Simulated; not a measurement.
**MgSiH (quartet): the correlation ladder at angle Mg2–Si1–H3 = 180.0°, 6-31G**

How much of the correlation energy of MgSiH (quartet) does each wave-function method recover here?

Program: an electronic-structure code, Gaussian basis. Level of theory: 6-31G, core rule «outside noble gas», up to 10 orbitals frozen. These are calculated values, not measurements.

The runs, in order: UHF; CCSD(T) on ROHF; CCSD(T) on UHF; BCCD(T) on ROHF; CISD as a restricted active space (open shells left free, so some higher excitations enter); CCSDT(Q) on ROHF; CCSDT(Q) on UHF; CCSDTQ on ROHF; CCSDTQ on UHF; CASSCF and MRCISD+Q, 5 electrons in 5 orbitals; CASSCF and NEVPT2, 5 electrons in 5 orbitals; CASSCF and MRCISD+Q, 7 electrons in 9 orbitals; CASSCF and NEVPT2, 7 electrons in 9 orbitals; Full CI.

21 further runs of the same task are left out: 2 for a known fault of the program, 11 that didn't finish, 8 set aside as unsound or not needed. Runs told in other sessions of the task aren't counted.

## Step 1: The geometry

The geometry derives from a PBE0/def2-TZVP stationary point (not a proven minimum). One angle is set to the value named; bond lengths are kept.

3 atoms, charge 0, spin multiplicity 4.

Atoms are counted from 1 here; the program's logs count them from 0.

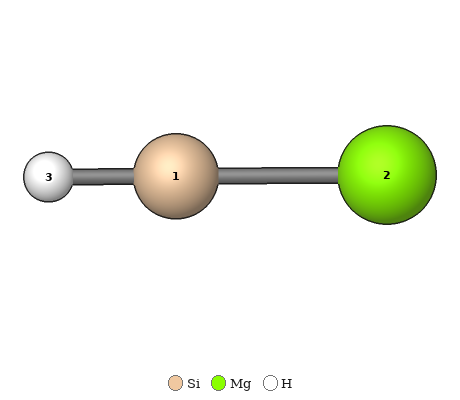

The geometry (silicon light orange, magnesium green, hydrogen white); atoms are numbered from 1 in the order of the file.

In the tables R marks a restricted open-shell determinant and U an unrestricted one; 'valence' is the active space of 7 electrons in 9 orbitals; 'pair' is the active space of 5 electrons in 5 orbitals; energies count from the table's Hartree-Fock row.

## Step 2: UHF

in.yaml reads:

```yaml
crystal:
  periodic: [false, false, false]
  atoms:
    - {symbol: Si, position_ang: [0.000000, 0.000000, 0.327533]}
    - {symbol: Mg, position_ang: [0.000000, 0.000000, -2.151667]}
    - {symbol: H, position_ang: [0.000000, 0.000000, 1.824133]}
basis:
  gaussian: {orbitals: 6-31G}
magnetization: {spin_polarized: true, initial_magnetization: 3}
hamiltonian: {xc: hf}
output: {orbitals: {seedname: orbitals}}
```

Started as:

```console
> dft run in.yaml --threads 1 --pin off --events-out ev --progress --plain --max-ram 2393MiB
```

What it wrote:

```text
Functional definition: HF
  name "HF"
  cite "Fock, Z. Phys. 61, 126 (1930) doi:10.1007/BF01340294"
  parent pbe
  exchange = exact_x
  correlation = 0
304 factors; integrals over basis functions are off by at most 1.9e-4 eV
mean field evaluation 1: about -13305.6287 eV, gradient 5.7e0 eV
mean field evaluation 2: about -13305.6448 eV, gradient 5.7e0 eV
mean field evaluation 4: about -13306.5700 eV, gradient 1.3e0 eV
mean field evaluation 8: about -13306.6495 eV, gradient 7.5e-3 eV
mean field -13306.64945405 eV, -489.0103478654 hartree, gradient 2.3e-5 eV, S^2 3.774732; 0 other end points of the search recorded, 0 dependent functions left out
reference -13306.64945405 eV, -489.0103478654 hartree; 15, 12 occupied and 13, 16 virtual orbitals, 304 factors
Total energy: -13306.64945405 eV, -489.0103478654 hartree
```

Wall time 0.18 s (1 thread of Arm Neoverse V2, shared host).

From the report: ⟨S²⟩ of the determinant 3.775 (pure quartet: 3.75).

## Step 3: CCSD(T) on ROHF

Edit in.yaml of step 2 so:

```diff
@@ -8,4 +8,3 @@
   gaussian: {orbitals: 6-31G}
-magnetization: {spin_polarized: true, initial_magnetization: 3}
-hamiltonian: {xc: hf}
-output: {orbitals: {seedname: orbitals}}
+magnetization: {spin_polarized: false, initial_magnetization: 3}
+correlation: {method: ccsd_t, electrons: outside_noble_gas}
```

Launched as before.

What it wrote:

```text
Functional definition: HF
  name "HF"
  cite "Fock, Z. Phys. 61, 126 (1930) doi:10.1007/BF01340294"
  parent pbe
  exchange = exact_x
  correlation = 0
304 factors; integrals over basis functions are off by at most 1.9e-4 eV
mean field evaluation 1: about -13305.7802 eV, gradient 5.7e0 eV
mean field evaluation 2: about -13305.7964 eV, gradient 5.7e0 eV
mean field evaluation 4: about -13306.4925 eV, gradient 8.2e-1 eV
mean field evaluation 8: about -13306.5174 eV, gradient 6.1e-4 eV
mean field evaluation 16: about -13306.4832 eV, gradient 1.0e-1 eV
mean field evaluation 32: about -13303.0786 eV, gradient 1.9e-1 eV
mean field -13306.51743300 eV, -489.0054961813 hartree, gradient 3.1e-6 eV, S^2 3.750000; 3 other end points of the search recorded, 0 dependent functions left out
mean field evaluation 64: about -13306.6454 eV, gradient 2.9e-1 eV
determinant -13306.51743300 eV, -489.0054961813 hartree, with singles and doubles -13308.10241862 eV, -489.0637433286 hartree
determinant -13303.43017732 eV, -488.8920416276 hartree, with singles and doubles -13304.76321261 eV, -488.9410297709 hartree
determinant -13303.07586823 eV, -488.8790210089 hartree, with singles and doubles -13304.70270694 eV, -488.9388062288 hartree
determinant -13303.05048163 eV, -488.8780880685 hartree, with singles and doubles -13304.82334513 eV, -488.9432396004 hartree
10 core orbitals not correlated: weight in the atoms' cores, before any rotation towards them, 1.000 or more for the frozen orbitals, at most 0.000 for the correlated occupied ones
reference -13306.51743300 eV, -489.0054961813 hartree; 5, 2 occupied and 13, 16 virtual orbitals, 304 factors
second order -1.03081623 eV of doubles, -0.06876048 eV of singles
cycle   1  -1.58496157 eV  change    2.4e-5 eV  update   7.1e-4
cycle   2  -1.58503233 eV  change   -7.1e-5 eV  update   4.8e-4
cycle   3  -1.58508237 eV  change   -5.0e-5 eV  update   1.9e-4
cycle   4  -1.58512409 eV  change   -4.2e-5 eV  update   8.6e-5
cycle   5  -1.58516677 eV  change   -4.3e-5 eV  update   2.4e-5
cycle   6  -1.58518769 eV  change   -2.1e-5 eV  update   7.0e-6
cycle   7  -1.58519565 eV  change   -8.0e-6 eV  update   2.2e-6
perturbative correction -0.03486511 eV, -0.0012812691 hartree
Total energy: -13308.13749376 eV, -489.0650323160 hartree
```

It took 0.54 s on 1 thread of Arm Neoverse V2, shared host.

From the report: correlation -1.6201 eV; T1 0.034; largest double amplitude 0.05.

## Step 4: CCSD(T) on UHF

Edit in.yaml of step 3 so:

```diff
@@ -8,3 +8,3 @@
   gaussian: {orbitals: 6-31G}
-magnetization: {spin_polarized: false, initial_magnetization: 3}
+magnetization: {spin_polarized: true, initial_magnetization: 3}
 correlation: {method: ccsd_t, electrons: outside_noble_gas}
```

The command is unchanged.

What it wrote:

```text
Functional definition: HF
  name "HF"
  cite "Fock, Z. Phys. 61, 126 (1930) doi:10.1007/BF01340294"
  parent pbe
  exchange = exact_x
  correlation = 0
304 factors; integrals over basis functions are off by at most 1.9e-4 eV
mean field evaluation 1: about -13305.6287 eV, gradient 5.7e0 eV
mean field evaluation 2: about -13305.6448 eV, gradient 5.7e0 eV
mean field evaluation 4: about -13306.5700 eV, gradient 1.3e0 eV
mean field evaluation 8: about -13306.6495 eV, gradient 7.5e-3 eV
mean field evaluation 16: about -13306.5378 eV, gradient 1.3e0 eV
mean field evaluation 32: about -13303.4625 eV, gradient 1.6e-3 eV
mean field evaluation 64: about -13303.2167 eV, gradient 6.2e-4 eV
mean field -13306.64945405 eV, -489.0103478654 hartree, gradient 1.6e-6 eV, S^2 3.774732; 2 other end points of the search recorded, 0 dependent functions left out
determinant -13306.64945405 eV, -489.0103478654 hartree, with singles and doubles -13308.10525465 eV, -489.0638475507 hartree
determinant -13303.46250183 eV, -488.8932295316 hartree, with singles and doubles -13304.76387442 eV, -488.9410540921 hartree
determinant -13303.21665539 eV, -488.8841948413 hartree, with singles and doubles -13304.81822377 eV, -488.9430513937 hartree
10 core orbitals not correlated: weight in the atoms' cores, before any rotation towards them, 1.000 or more for the frozen orbitals, at most 0.000 for the correlated occupied ones
reference -13306.64945405 eV, -489.0103478654 hartree; 5, 2 occupied and 13, 16 virtual orbitals, 304 factors
second order -0.99055618 eV of doubles, -0.00000000 eV of singles
cycle   1  -1.45570842 eV  change    9.2e-5 eV  update   6.4e-4
cycle   2  -1.45564599 eV  change    6.2e-5 eV  update   4.4e-4
cycle   3  -1.45565249 eV  change   -6.5e-6 eV  update   1.6e-4
cycle   4  -1.45569014 eV  change   -3.8e-5 eV  update   7.6e-5
cycle   5  -1.45573663 eV  change   -4.6e-5 eV  update   2.3e-5
cycle   6  -1.45575734 eV  change   -2.1e-5 eV  update   6.9e-6
cycle   7  -1.45576405 eV  change   -6.7e-6 eV  update   2.6e-6
perturbative correction -0.03213955 eV, -0.0011811065 hartree
Total energy: -13308.13735765 eV, -489.0650273140 hartree
```

It took 0.69 s on 1 thread of Arm Neoverse V2, shared host.

From the report: ⟨S²⟩ of the determinant 3.775 (pure quartet: 3.75); correlation -1.4879 eV; T1 0.026; largest double amplitude 0.05.

## Step 5: BCCD(T) on ROHF

Edit in.yaml of step 4 so:

```diff
@@ -8,3 +8,3 @@
   gaussian: {orbitals: 6-31G}
-magnetization: {spin_polarized: true, initial_magnetization: 3}
-correlation: {method: ccsd_t, electrons: outside_noble_gas}
+magnetization: {spin_polarized: false, initial_magnetization: 3}
+correlation: {method: bccd_t, electrons: outside_noble_gas}
```

Same command.

What it wrote:

```text
Functional definition: HF
  name "HF"
  cite "Fock, Z. Phys. 61, 126 (1930) doi:10.1007/BF01340294"
  parent pbe
  exchange = exact_x
  correlation = 0
304 factors; integrals over basis functions are off by at most 1.9e-4 eV
mean field evaluation 1: about -13305.7802 eV, gradient 5.7e0 eV
mean field evaluation 2: about -13305.7964 eV, gradient 5.7e0 eV
mean field evaluation 4: about -13306.4925 eV, gradient 8.2e-1 eV
mean field evaluation 8: about -13306.5174 eV, gradient 6.1e-4 eV
mean field evaluation 16: about -13306.4832 eV, gradient 1.0e-1 eV
mean field evaluation 32: about -13303.0786 eV, gradient 1.9e-1 eV
mean field -13306.51743300 eV, -489.0054961813 hartree, gradient 3.1e-6 eV, S^2 3.750000; 3 other end points of the search recorded, 0 dependent functions left out
mean field evaluation 64: about -13306.6454 eV, gradient 2.9e-1 eV
determinant -13306.51743300 eV, -489.0054961813 hartree, with singles and doubles -13308.10241862 eV, -489.0637433286 hartree
determinant -13303.43017732 eV, -488.8920416276 hartree, with singles and doubles -13304.76321261 eV, -488.9410297709 hartree
determinant -13303.07586823 eV, -488.8790210089 hartree, with singles and doubles -13304.70270694 eV, -488.9388062288 hartree
determinant -13303.05048163 eV, -488.8780880685 hartree, with singles and doubles -13304.82334513 eV, -488.9432396004 hartree
10 core orbitals not correlated: weight in the atoms' cores, before any rotation towards them, 1.000 or more for the frozen orbitals, at most 0.000 for the correlated occupied ones
reference -13306.51743300 eV, -489.0054961813 hartree; 5, 2 occupied and 13, 16 virtual orbitals, 304 factors
second order -1.03081623 eV of doubles, -0.06876048 eV of singles
cycle   1  -1.58561798 eV  change   -6.3e-4 eV  update   9.5e-3
cycle   2  -1.58260689 eV  change    3.0e-3 eV  update   2.6e-3
cycle   3  -1.58156734 eV  change    1.0e-3 eV  update   1.4e-3
cycle   4  -1.58154548 eV  change    2.2e-5 eV  update   5.6e-4
cycle   5  -1.58161159 eV  change   -6.6e-5 eV  update   2.6e-4
cycle   6  -1.58165825 eV  change   -4.7e-5 eV  update   9.7e-5
cycle   7  -1.58171012 eV  change   -5.2e-5 eV  update   3.9e-5
cycle   8  -1.58172765 eV  change   -1.8e-5 eV  update   1.5e-5
cycle   9  -1.58172890 eV  change   -1.2e-6 eV  update   5.4e-6
perturbative correction -0.03621192 eV, -0.0013307633 hartree
Total energy: -13308.13537381 eV, -489.0649544095 hartree
```

Wall time 0.69 s (1 thread of Arm Neoverse V2, shared host).

From the report: correlation -1.6179 eV; largest double amplitude 0.05.

## Step 6: CISD as a restricted active space (open shells left free, so some higher excitations enter)

Edit in.yaml of step 5 so:

```diff
@@ -9,2 +9,2 @@
 magnetization: {spin_polarized: false, initial_magnetization: 3}
-correlation: {method: bccd_t, electrons: outside_noble_gas}
+correlation: {active_space: {ras: {orbitals: [2, 3, 13], electrons: 7, max_holes: 2, max_particles: 2}, fixed_orbitals: true}}
```

The command is unchanged.

What it wrote:

```text
Functional definition: HF
  name "HF"
  cite "Fock, Z. Phys. 61, 126 (1930) doi:10.1007/BF01340294"
  parent pbe
  exchange = exact_x
  correlation = 0
304 factors; integrals over basis functions are off by at most 1.9e-4 eV
mean field evaluation 1: about -13305.7802 eV, gradient 5.7e0 eV
mean field evaluation 2: about -13305.7964 eV, gradient 5.7e0 eV
mean field evaluation 4: about -13306.4925 eV, gradient 8.2e-1 eV
mean field evaluation 8: about -13306.5174 eV, gradient 6.1e-4 eV
mean field -13306.51743300 eV, -489.0054961813 hartree, gradient 3.1e-6 eV, S^2 3.750000; 0 other end points of the search recorded, 0 dependent functions left out
reference -13306.51743300 eV, -489.0054961813 hartree; 15, 12 occupied and 13, 16 virtual orbitals, 304 factors
state -13308.06903771 eV, -489.0625166028 hartree
Total energy: -13308.06903771 eV, -489.0625166028 hartree
```

It took 0.66 s on 1 thread of Arm Neoverse V2, shared host.

From the report: 2,664 determinants.

## Step 7: CCSDT(Q) on ROHF

Edit in.yaml of step 6 so:

```diff
@@ -9,2 +9,2 @@
 magnetization: {spin_polarized: false, initial_magnetization: 3}
-correlation: {active_space: {ras: {orbitals: [2, 3, 13], electrons: 7, max_holes: 2, max_particles: 2}, fixed_orbitals: true}}
+correlation: {method: ccsdt_q, electrons: outside_noble_gas}
```

Same command.

What it wrote:

```text
Functional definition: HF
  name "HF"
  cite "Fock, Z. Phys. 61, 126 (1930) doi:10.1007/BF01340294"
  parent pbe
  exchange = exact_x
  correlation = 0
538 factors; integrals over basis functions are off by at most 1.4e-7 eV
mean field evaluation 1: about -13305.7801 eV, gradient 5.7e0 eV
mean field evaluation 2: about -13305.7964 eV, gradient 5.7e0 eV
mean field evaluation 4: about -13306.4928 eV, gradient 8.2e-1 eV
mean field evaluation 8: about -13306.5175 eV, gradient 6.1e-4 eV
mean field evaluation 16: about -13306.4833 eV, gradient 1.0e-1 eV
mean field evaluation 32: about -13303.0788 eV, gradient 1.9e-1 eV
mean field -13306.51753200 eV, -489.0054998193 hartree, gradient 3.1e-6 eV, S^2 3.750000; 3 other end points of the search recorded, 0 dependent functions left out
mean field evaluation 64: about -13306.6455 eV, gradient 2.9e-1 eV
determinant -13306.51753200 eV, -489.0054998193 hartree, with singles and doubles -13308.10251056 eV, -489.0637467073 hartree
determinant -13303.43029965 eV, -488.8920461232 hartree, with singles and doubles -13304.76326021 eV, -488.9410315202 hartree
determinant -13303.07598176 eV, -488.8790251808 hartree, with singles and doubles -13304.70282200 eV, -488.9388104571 hartree
determinant -13303.05059804 eV, -488.8780923464 hartree, with singles and doubles -13304.82345276 eV, -488.9432435558 hartree
10 core orbitals not correlated: weight in the atoms' cores, before any rotation towards them, 1.000 or more for the frozen orbitals, at most 0.000 for the correlated occupied ones
reference -13306.51753200 eV, -489.0054998193 hartree; 5, 2 occupied and 13, 16 virtual orbitals, 538 factors
second order -1.03082474 eV of doubles, -0.06875978 eV of singles
cycle   1  -1.39400725 eV  change   -2.9e-1 eV  update   6.6e-2
cycle   2  -1.59489480 eV  change   -2.0e-1 eV  update   3.4e-2
cycle   3  -1.62693181 eV  change   -3.2e-2 eV  update   1.5e-2
cycle   4  -1.63411158 eV  change   -7.2e-3 eV  update   7.4e-3
cycle   5  -1.63482592 eV  change   -7.1e-4 eV  update   3.0e-3
cycle   6  -1.63476424 eV  change    6.2e-5 eV  update   1.5e-3
cycle   7  -1.63483181 eV  change   -6.8e-5 eV  update   6.6e-4
cycle   8  -1.63509732 eV  change   -2.7e-4 eV  update   2.6e-4
cycle   9  -1.63516837 eV  change   -7.1e-5 eV  update   1.3e-4
cycle  10  -1.63509097 eV  change    7.7e-5 eV  update   4.9e-5
cycle  11  -1.63509344 eV  change   -2.5e-6 eV  update   1.9e-5
cycle  12  -1.63509831 eV  change   -4.9e-6 eV  update   8.7e-6
cycle  13  -1.63510809 eV  change   -9.8e-6 eV  update   3.8e-6
cycle  14  -1.63510969 eV  change   -1.6e-6 eV  update   1.3e-6
cycle  15  -1.63510893 eV  change    7.6e-7 eV  update   6.6e-7
cycle  16  -1.63510859 eV  change    3.4e-7 eV  update   2.4e-7
perturbative correction -0.00093249 eV, -0.0000342685 hartree
Total energy: -13308.15357308 eV, -489.0656232204 hartree
```

Run time: 2.3 s. Hardware: 1 thread of Arm Neoverse V2, shared host.

From the report: correlation -1.6360 eV; T1 0.034; largest double amplitude 0.05.

## Step 8: CCSDT(Q) on UHF

Edit in.yaml of step 7 so:

```diff
@@ -8,3 +8,3 @@
   gaussian: {orbitals: 6-31G}
-magnetization: {spin_polarized: false, initial_magnetization: 3}
+magnetization: {spin_polarized: true, initial_magnetization: 3}
 correlation: {method: ccsdt_q, electrons: outside_noble_gas}
```

The command is unchanged.

What it wrote:

```text
Functional definition: HF
  name "HF"
  cite "Fock, Z. Phys. 61, 126 (1930) doi:10.1007/BF01340294"
  parent pbe
  exchange = exact_x
  correlation = 0
538 factors; integrals over basis functions are off by at most 1.4e-7 eV
mean field evaluation 1: about -13305.6286 eV, gradient 5.7e0 eV
mean field evaluation 2: about -13305.6449 eV, gradient 5.7e0 eV
mean field evaluation 4: about -13306.5703 eV, gradient 1.3e0 eV
mean field evaluation 8: about -13306.6496 eV, gradient 7.7e-3 eV
mean field evaluation 16: about -13306.5379 eV, gradient 1.3e0 eV
mean field evaluation 32: about -13303.4626 eV, gradient 1.6e-3 eV
mean field evaluation 64: about -13303.2026 eV, gradient 2.8e0 eV
mean field -13306.64955195 eV, -489.0103514632 hartree, gradient 1.7e-6 eV, S^2 3.774732; 2 other end points of the search recorded, 0 dependent functions left out
determinant -13306.64955195 eV, -489.0103514632 hartree, with singles and doubles -13308.10534670 eV, -489.0638509335 hartree
determinant -13303.46262395 eV, -488.8932340193 hartree, with singles and doubles -13304.76399609 eV, -488.9410585635 hartree
determinant -13303.21676894 eV, -488.8841990145 hartree, with singles and doubles -13304.81833034 eV, -488.9430553101 hartree
10 core orbitals not correlated: weight in the atoms' cores, before any rotation towards them, 1.000 or more for the frozen orbitals, at most 0.000 for the correlated occupied ones
reference -13306.64955195 eV, -489.0103514632 hartree; 5, 2 occupied and 13, 16 virtual orbitals, 538 factors
second order -0.99056418 eV of doubles, -0.00000000 eV of singles
cycle   1  -1.26130850 eV  change   -2.7e-1 eV  update   6.4e-2
cycle   2  -1.46487635 eV  change   -2.0e-1 eV  update   3.5e-2
cycle   3  -1.49801646 eV  change   -3.3e-2 eV  update   1.5e-2
cycle   4  -1.50277413 eV  change   -4.8e-3 eV  update   6.8e-3
cycle   5  -1.50317508 eV  change   -4.0e-4 eV  update   2.8e-3
cycle   6  -1.50332069 eV  change   -1.5e-4 eV  update   1.4e-3
cycle   7  -1.50341258 eV  change   -9.2e-5 eV  update   6.1e-4
cycle   8  -1.50363402 eV  change   -2.2e-4 eV  update   2.7e-4
cycle   9  -1.50371957 eV  change   -8.6e-5 eV  update   1.4e-4
cycle  10  -1.50363799 eV  change    8.2e-5 eV  update   5.2e-5
cycle  11  -1.50363661 eV  change    1.4e-6 eV  update   2.2e-5
cycle  12  -1.50364192 eV  change   -5.3e-6 eV  update   1.1e-5
cycle  13  -1.50365501 eV  change   -1.3e-5 eV  update   4.9e-6
cycle  14  -1.50365776 eV  change   -2.8e-6 eV  update   1.7e-6
cycle  15  -1.50365675 eV  change    1.0e-6 eV  update   8.1e-7
cycle  16  -1.50365628 eV  change    4.7e-7 eV  update   2.9e-7
perturbative correction -0.00123091 eV, -0.0000452350 hartree
Total energy: -13308.15443914 eV, -489.0656550473 hartree
```

Run time: 2 s. Hardware: 1 thread of Arm Neoverse V2, shared host.

From the report: ⟨S²⟩ of the determinant 3.775 (pure quartet: 3.75); correlation -1.5049 eV; T1 0.027; largest double amplitude 0.05.

## Step 9: CCSDTQ on ROHF

Edit in.yaml of step 8 so:

```diff
@@ -8,3 +8,3 @@
   gaussian: {orbitals: 6-31G}
-magnetization: {spin_polarized: true, initial_magnetization: 3}
-correlation: {method: ccsdt_q, electrons: outside_noble_gas}
+magnetization: {spin_polarized: false, initial_magnetization: 3}
+correlation: {method: ccsdtq, electrons: outside_noble_gas}
```

Launched as before.

What it wrote:

```text
Functional definition: HF
  name "HF"
  cite "Fock, Z. Phys. 61, 126 (1930) doi:10.1007/BF01340294"
  parent pbe
  exchange = exact_x
  correlation = 0
538 factors; integrals over basis functions are off by at most 1.4e-7 eV
mean field evaluation 1: about -13305.7801 eV, gradient 5.7e0 eV
mean field evaluation 2: about -13305.7964 eV, gradient 5.7e0 eV
mean field evaluation 4: about -13306.4928 eV, gradient 8.2e-1 eV
mean field evaluation 8: about -13306.5175 eV, gradient 6.1e-4 eV
mean field evaluation 16: about -13306.4833 eV, gradient 1.0e-1 eV
mean field evaluation 32: about -13303.0788 eV, gradient 1.9e-1 eV
mean field -13306.51753200 eV, -489.0054998193 hartree, gradient 3.1e-6 eV, S^2 3.750000; 3 other end points of the search recorded, 0 dependent functions left out
mean field evaluation 64: about -13306.6455 eV, gradient 2.9e-1 eV
determinant -13306.51753200 eV, -489.0054998193 hartree, with singles and doubles -13308.10251056 eV, -489.0637467073 hartree
determinant -13303.43029965 eV, -488.8920461232 hartree, with singles and doubles -13304.76326021 eV, -488.9410315202 hartree
determinant -13303.07598176 eV, -488.8790251808 hartree, with singles and doubles -13304.70282200 eV, -488.9388104571 hartree
determinant -13303.05059804 eV, -488.8780923464 hartree, with singles and doubles -13304.82345276 eV, -488.9432435558 hartree
10 core orbitals not correlated: weight in the atoms' cores, before any rotation towards them, 1.000 or more for the frozen orbitals, at most 0.000 for the correlated occupied ones
reference -13306.51753200 eV, -489.0054998193 hartree; 5, 2 occupied and 13, 16 virtual orbitals, 538 factors
second order -1.03082474 eV of doubles, -0.06875978 eV of singles
cycle   1  -1.39400725 eV  change   -2.9e-1 eV  update   6.6e-2
cycle   2  -1.59623138 eV  change   -2.0e-1 eV  update   3.4e-2
cycle   3  -1.62603471 eV  change   -3.0e-2 eV  update   1.5e-2
cycle   4  -1.63430396 eV  change   -8.3e-3 eV  update   7.9e-3
cycle   5  -1.63581108 eV  change   -1.5e-3 eV  update   3.4e-3
cycle   6  -1.63611613 eV  change   -3.1e-4 eV  update   2.0e-3
cycle   7  -1.63596269 eV  change    1.5e-4 eV  update   8.0e-4
cycle   8  -1.63619719 eV  change   -2.3e-4 eV  update   4.3e-4
cycle   9  -1.63633184 eV  change   -1.3e-4 eV  update   1.8e-4
cycle  10  -1.63623827 eV  change    9.4e-5 eV  update   9.5e-5
cycle  11  -1.63623361 eV  change    4.7e-6 eV  update   4.2e-5
cycle  12  -1.63623551 eV  change   -1.9e-6 eV  update   1.4e-5
cycle  13  -1.63624171 eV  change   -6.2e-6 eV  update   6.8e-6
cycle  14  -1.63624800 eV  change   -6.3e-6 eV  update   3.2e-6
cycle  15  -1.63624873 eV  change   -7.2e-7 eV  update   1.0e-6
cycle  16  -1.63624840 eV  change    3.2e-7 eV  update   4.9e-7
Total energy: -13308.15378040 eV, -489.0656308391 hartree
```

Run time: 11 s. Hardware: 1 thread of Arm Neoverse V2, shared host.

From the report: correlation -1.6362 eV; T1 0.034; largest double amplitude 0.05.

(Part 1 of 2 ends here.)
